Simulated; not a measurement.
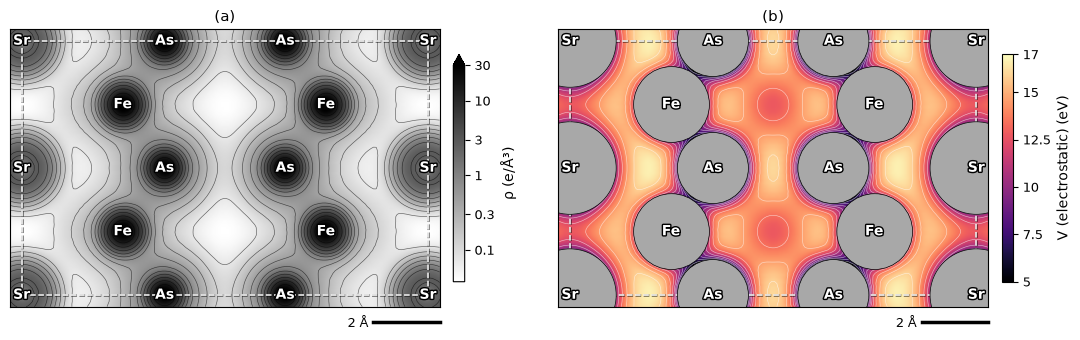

The picture shows: SrFe$_{2}$As$_{2}$. (a) valence charge density (pseudo); (b) electrostatic potential (local pseudopotential plus Hartree) felt by an electron on the (110) plane of the conventional cell. Grey discs cover the atomic cores in the potential map.

Space group Fmmm; computed pressure about −2 GPa in this cell; the program warned that a starting moment wasn't kept; spin-polarised, but the moments vanished.

Computed with an electronic-structure code, Kohn-Sham DFT of a periodic cell, PBEsol, built-in PAW.

In a PAW calculation such maps are meaningful between the atoms, not at the nuclei.

> Describe what can be read from this map.

Atoms in the plane: Sr, As and Fe. Fe–As (2.29 Å): ρ at the midpoint is about 0.58 e/Å³. Between the atoms the lowest density in this plane is 0.04 e/Å³. Outside the cores the potential energy rises away from the atoms and is highest about 2.0 Å from the nearest atoms; its zero is arbitrary.

> Does the calculation make it a metal, or give it a gap?

It is gapless in this calculation (a metal or semimetal).

Run time: the PBEsol relaxation behind this (5 atoms in its input) took 74 s of wall time on 2 threads of Arm Neoverse V2, with a peak memory of 0.62 GiB. Command: `dft run input.yaml --threads 2 --pin off --max-ram 5632MiB --backend cpu --events-out ev --progress --plain --runs-dir out`. The host was shared, so the time is rough. The program was a development build.
